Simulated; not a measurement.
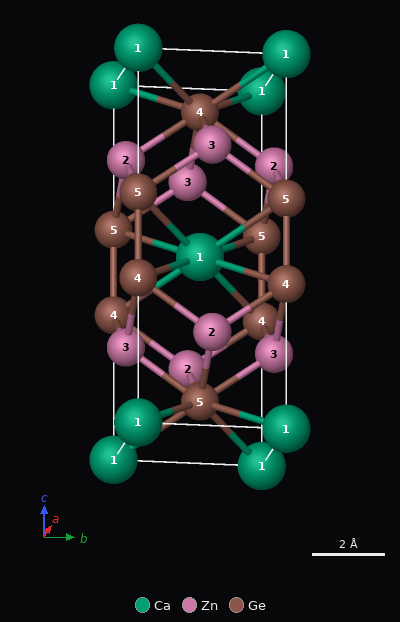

**Figure 1.** The structure as given in the input (ball-and-stick view of the cell 2 times as large as that of the calculation, set on its symmetry axes, seen at an oblique angle; atoms are numbered from 1 in the order of the input). An atom can appear more than once, as a periodic image.

**Single-point calculation of CaZn2Ge2**

CaZn2Ge2 (I4/mmm, 5 atoms in the cell), computed with DFT r2SCAN, scalar-relativistic, plane waves, PAW, no spin polarisation.

The structure derives from an entry of the Crystallography Open Database. Figures and captions count atoms from 1; the log counts them from 0 in places.

Input file
```yaml
crystal:
  lattice:
    - [-2.105, 2.105, 5.425]
    - [2.105, -2.105, 5.425]
    - [2.105, 2.105, -5.425]
  atoms:
    - { symbol: Ca, position: [0.0, 0.0, 0.0] }
    - { symbol: Zn, position: [0.75, 0.25, 0.5] }
    - { symbol: Zn, position: [0.25, 0.75, 0.5] }
    - { symbol: Ge, position: [0.386, 0.386, 0.0] }
    - { symbol: Ge, position: [0.614, 0.614, 0.0] }
basis:
  ecutwfc: 500
kpoints:
  mp_grid: { grid: [6, 6, 6] }
hamiltonian:
  xc: r2scan
scf:
  occupations: { method: gaussian, width: 0.1 }
output:
  forces: true
  stress: true
  eigenvalues: true
```

Launch command:
```bash
dft run input.yaml --threads 1 --pin off --max-ram 2560MiB --backend cpu --events-out ev --progress --plain --runs-dir out
```

What the program printed
```
basis.fft_grid_basis auto: the FFT boxes are laid along the combinations [[1, 0, 1], [0, 1, 1], [0, 0, 1]] of the cell's own vectors, 4.210, 4.210 and 6.188 Å long. The dense box has 32×32×48 points. Along the cell's own vectors, as sized, it would have 48×48×48, 2.25 times as many. Of the 16 symmetry operations that the crystal satisfies within crystal.symmetry.tolerance (time reversal apart; of a slab, those that keep its plane) the dense box along the cell's own vectors carries 16, and the one as laid loses 12 of those. basis.fft_grid_basis: typed keeps the cell's own vectors: state it where this run's energies or levels are differenced outside the engine with another run's, or held beside a run that keeps those vectors.
Engine: dft, x86_64-unknown-linux-gnu
Pseudopotentials: kind: paw
Pseudopotential: Ca, paw, valence charge 10, recommended cutoff 500 eV (meta_gga), Ca.paw
Pseudopotential: Zn, paw, valence charge 12, recommended cutoff 500 eV (meta_gga), Zn.paw
Pseudopotential: Ge, paw, valence charge 14, recommended cutoff 500 eV (meta_gga), Ge.paw
Functional definition: r2SCAN
  parameter k0 = 0.174
  parameter k1 = 0.065
  parameter a1 = 4.9479
  exchange = r2scan_x(k0 = k0, k1 = k1, a1 = a1)
  correlation = r2scan_c
Crystal: 5 atoms, lattice volume = 96.153 Å³
Basis set: ecut = 500 eV, 2459 PW (Γ), FFT grids on a1+a3, a2+a3, a3, exchange–correlation on 128×128×192 points (64 copies of the dense FFT grid, shifted against one another)
Bands: 38, of which v1, the nominal top of the filled ones, is band 31 counted from 1 (30 counted from 0)
Symmetry: 16 space group operations
Space group: I4/mmm (ITA 139), of the structure as read, at distance tolerance 4.6e-5 Å
k-points: 30 of 216
Non-local potential: Ca, projectors of the file, l = 0: 3, l = 1: 2, l = 2: 2
Non-local potential: Zn, projectors of the file, l = 0: 2, l = 1: 2, l = 2: 3, l = 3: 1
Non-local potential: Ge, projectors of the file, l = 0: 2, l = 1: 2, l = 2: 3, l = 3: 1
PAW form: soft (Blöchl's): semilocal exchange-correlation on the pseudo side does not see the compensation charge
PAW frozen core: Ca, regenerated for the run's functional (the file was generated under x = pbe(κ = 0.804, μ = 0.2195149727645171), c = pbe(β = 0.06672455060314922))
PAW frozen core: Zn, regenerated for the run's functional (the file was generated under x = pbe(κ = 0.804, μ = 0.2195149727645171), c = pbe(β = 0.06672455060314922))
PAW frozen core: Ge, regenerated for the run's functional (the file was generated under x = pbe(κ = 0.804, μ = 0.2195149727645171), c = pbe(β = 0.06672455060314922))
PAW one-centre angular grid: Ca, 302 points (default); XC on 160 Gauss nodes
PAW one-centre angular grid: Zn, 590 points (default); XC on 261 of its mesh's 2673 points in the sphere
PAW one-centre angular grid: Ge, 590 points (default); XC on 160 Gauss nodes
Initial density: superposition of atomic densities (neutral atoms: chi_scale 0, normalization atom), corrected by the library's trained network
Initial wavefunctions: pseudopotential atomic-orbital guess
Functional: x = r2scan, c = r2scan; τ floored in thin density (d = 2e-4 eV/Å³)
SCF iter   1: F=—  HF=-17080.646792 eV  |F-HF|=—  |Δ(HF+E_count)|=         —  Δρ=1.55e-2  dr2=1.71e-1  dr2_τ=9.48e-3  ethr=1.77e-3  ⟨swp⟩=8.0  Hψ=5097  notcnv=0
preconditioner: auto → Kerker (q_TF=auto, 2.536 Å⁻¹)  [metal: Δε(μ)=0.076 eV  Ē_g=17.835 eV  σ=0.100 eV  W_gap=0.40  n_scr=32 (ndim 8)  ℏωp=29.3 eV  f_vac=0.000  D(μ)=1.66/eV (n_scr^D=10)]
SCF iter   2: F=—  HF=-17080.683764 eV  |F-HF|=—  |Δ(HF+E_count)|=   3.70e-2  Δρ=3.82e-3  dr2=3.12e-2  dr2_τ=5.20e-4  ethr=2.75e-4  ⟨swp⟩=2.0  Hψ=2044  notcnv=0  defer=55
SCF iter   3: F=—  HF=-17080.676971 eV  |F-HF|=—  |Δ(HF+E_count)|=   6.79e-3  Δρ=3.93e-3  dr2=2.34e-2  dr2_τ=9.62e-5  ethr=5.04e-5  ⟨swp⟩=2.0  Hψ=1637  notcnv=0  defer=55
SCF iter   4: F=—  HF=-17080.671911 eV  |F-HF|=—  |Δ(HF+E_count)|=   5.06e-3  Δρ=1.32e-3  dr2=1.80e-3  dr2_τ=6.16e-5  ethr=3.77e-5  ⟨swp⟩=2.4  Hψ=1730  notcnv=0  defer=55
SCF iter   5: F=—  HF=-17080.671933 eV  |F-HF|=—  |Δ(HF+E_count)|=   2.25e-5  Δρ=6.80e-4  dr2=5.08e-4  dr2_τ=1.23e-5  ethr=2.91e-6  ⟨swp⟩=2.0  Hψ=2170  notcnv=0  defer=52
SCF iter   6: F=—  HF=-17080.671983 eV  |F-HF|=—  |Δ(HF+E_count)|=   5.01e-5  Δρ=1.67e-4  dr2=5.42e-5  dr2_τ=7.22e-7  ethr=8.19e-7  ⟨swp⟩=3.0  Hψ=2000  notcnv=0  defer=52
SCF iter   7: F=—  HF=-17080.671989 eV  |F-HF|=—  |Δ(HF+E_count)|=   5.90e-6  Δρ=4.93e-5  dr2=2.31e-6  dr2_τ=6.85e-8  ethr=8.75e-8  ⟨swp⟩=2.0  Hψ=1709  notcnv=0  defer=52
SCF iter   8: F=—  HF=-17080.671990 eV  |F-HF|=—  |Δ(HF+E_count)|=   9.88e-7  Δρ=1.50e-5  dr2=3.27e-7  dr2_τ=4.23e-9  ethr=3.72e-9  ⟨swp⟩=2.0  Hψ=1599  notcnv=0  defer=52
SCF iter   9: F=-17080.671990 eV  HF=-17080.671990 eV  |F-HF|=5.66e-9  |Δ(HF+E_count)|=   9.95e-8  Δρ=5.96e-6  dr2=4.66e-8  dr2_τ=4.57e-10  ethr=1.61e-10  ⟨swp⟩=9.6  Hψ=5320  notcnv=0
SCF 1 converged in 9 iterations: F = -17080.671990 eV  dr2 = 4.66e-8
  greatest PAW one-centre occupation: 0.998 electrons in one spin orbital (limit 2), on the Ge atom at site 4 (counted from 0), in its partial waves of l = 2
SCF converged after 9 iterations
Free energy (F): -17080.671990 eV
Harris-Foulkes:  -17080.671990 eV  (|F-HF|=5.66e-9)
Internal energy: -17080.663959 eV  (E = F + TS)
E sigma→0 (E₀):  -17080.667975 eV
Entropy (-TS):   -0.008031 eV (-1.606 meV/atom)
Fermi energy:    10.487381 eV
--- Per-component energies (eV) ---
  E_band       = -323.561879
  E_kinetic    = 762.753540
  E_local      = -8796.801952  (includes V_loc(G=0)·N_el)
  E_nonlocal   = 2131.421574
  E_hartree    = 3757.907197
  E_xc         = -525.243768
  E_vxc        = -440.860196  (∫ρ·V_xc dr)
  E_paw        = -8625.178169  (= ΣΔE_a)
  E_vpaw       = -1521.688356  (= ΣTr[D̂ρ^β])
  E_aug_tail   = -0.000052  (compensation charges beyond the density's cutoff)
  E_vtau       = 25.784961  (kinetic-family band-sum trace: ∫τ·v_τ [+ j·A + Jᵃ·Aᵃ] dr)
  E_ewald      = -5782.764894
  E_core_change = -2.757434  (= ΣΔE_core)
  E_smearing   = -0.008031  (= −TS)
  E_closure    = 0.000000  (closes the sum)
  Σ components = -17080.671990   (vs F -17080.671990, Δ=0.00e0)
--- Forces (eV/Å), atoms counted from 1 ---
  atom   1  Ca    -0.00000000     0.00000000     0.00000000
  atom   2  Zn    -0.00000000    -0.00000000     0.00000000
  atom   3  Zn     0.00000000     0.00000000     0.00000000
  atom   4  Ge     0.00000000    -0.00000000    -0.32316542
  atom   5  Ge     0.00000000    -0.00000000     0.32316542
  max |Σ_I F_I| component: 1.11e-16 eV/Å
--- Stress (GPa, compression-positive) ---
        0.076405      -0.000000       0.000000
       -0.000000       0.076405       0.000000
        0.000000       0.000000      -1.230983
  P = ⅓ Tr σ = -0.3594 GPa (-3.594 kbar)
--- Band table (eV; the first three rows and the last of 30) ---
  k-point 0: bands = ["-33.1175", "-15.0189", "-14.9281", "-14.9281", "-14.8373", "-14.8373", "-14.8356", "-14.8268", "-14.8250", "-14.8127", "-14.7922", "-13.2863", "-13.2323", "-13.2323", "-1.8435", "1.0731", "1.9795", "1.9956", "2.1245", "2.1245", "2.4587", "2.4587", "2.5275", "2.5675", "2.7629", "3.3258", "4.3714", "8.1363", "8.1363", "9.7387", "9.7387", "10.6884", "10.7242", "12.0772", "12.9403", "13.6457", "14.3624", "14.7751"]
  k-point 1: bands = ["-33.1165", "-15.0186", "-14.9285", "-14.9281", "-14.8379", "-14.8366", "-14.8342", "-14.8289", "-14.8232", "-14.8137", "-14.7906", "-13.2842", "-13.2430", "-13.2407", "-1.4768", "1.1127", "1.9963", "2.1132", "2.1552", "2.2049", "2.3127", "2.4660", "2.4888", "2.5155", "2.6215", "3.5178", "4.4352", "6.7179", "7.6681", "8.2936", "8.4279", "12.6562", "12.8718", "13.0507", "13.3145", "14.2093", "14.4620", "14.7838"]
  k-point 2: bands = ["-33.1147", "-15.0179", "-14.9313", "-14.9295", "-14.8389", "-14.8351", "-14.8311", "-14.8294", "-14.8197", "-14.8168", "-14.7879", "-13.2782", "-13.2606", "-13.2578", "-0.6822", "1.1899", "1.9804", "2.2105", "2.2289", "2.2540", "2.3567", "2.4415", "2.4442", "2.4653", "2.5135", "3.5185", "4.4375", "5.5278", "7.1040", "7.3021", "7.5393", "11.6970", "12.1102", "12.8132", "14.2354", "14.3263", "14.3924", "14.4949"]
  k-point 29: bands = ["-33.1174", "-15.0198", "-14.9310", "-14.9310", "-14.8374", "-14.8342", "-14.8342", "-14.8249", "-14.8232", "-14.8146", "-14.7905", "-13.2900", "-13.2325", "-13.2325", "-0.7358", "-0.6225", "1.9869", "1.9964", "2.1348", "2.1348", "2.2552", "2.4529", "2.4529", "2.5119", "2.5675", "2.7629", "7.5895", "7.5895", "8.6252", "9.5809", "10.3863", "10.9432", "11.3551", "11.3551", "13.6693", "13.7948", "14.2152", "14.4051"]
```

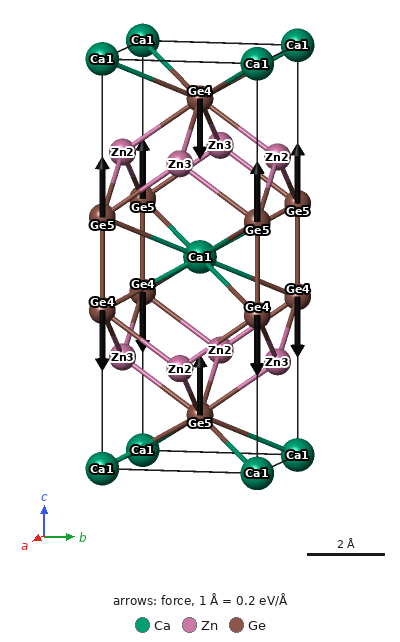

**Figure 2.** Forces on the atoms as black arrows (ball-and-stick view of the cell 2 times as large as that of the calculation, set on its symmetry axes, seen slightly off an axis; atoms are numbered from 1 in the order of the input). The largest act on Ge4, Ge5 (0.32 eV/Å). The geometry is not a stationary point of this energy.

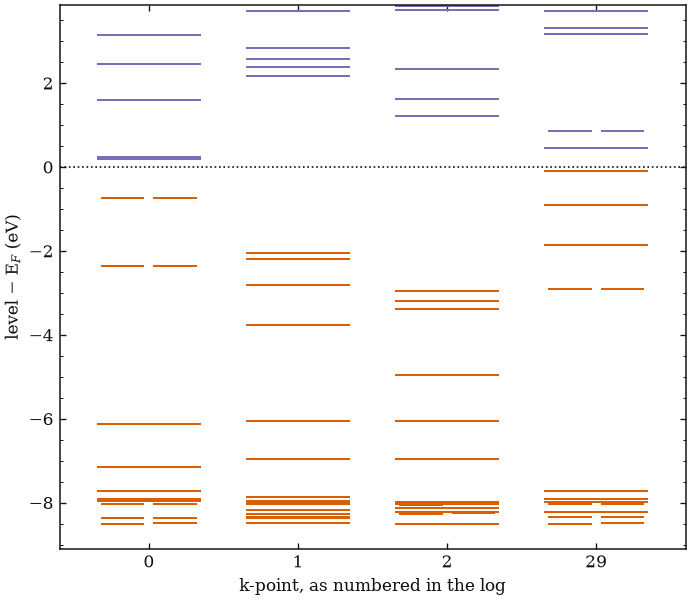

**Figure 3.** Kohn–Sham levels near the Fermi level (dotted) at the few k-points that the log prints; levels within 0.02 eV of each other stand side by side. The system is metallic on the full mesh.

Results in brief

```tsv
quantity	value
outcome	converged
space group (tolerance 0.01 Å)	I4/mmm (139)
electrons treated	62
free energy	−17080.6720 eV
Fermi energy	10.487 eV
gap on the k-point mesh	none (metallic)
pressure	−0.36 GPa
largest force (length of the vector)	0.323 eV/Å
hardware	1 thread of Oxide Virtual Turin-like (Zen 5), 32 GiB of memory available, shared host
wall time	15 s
peak memory	0.67 GiB
```
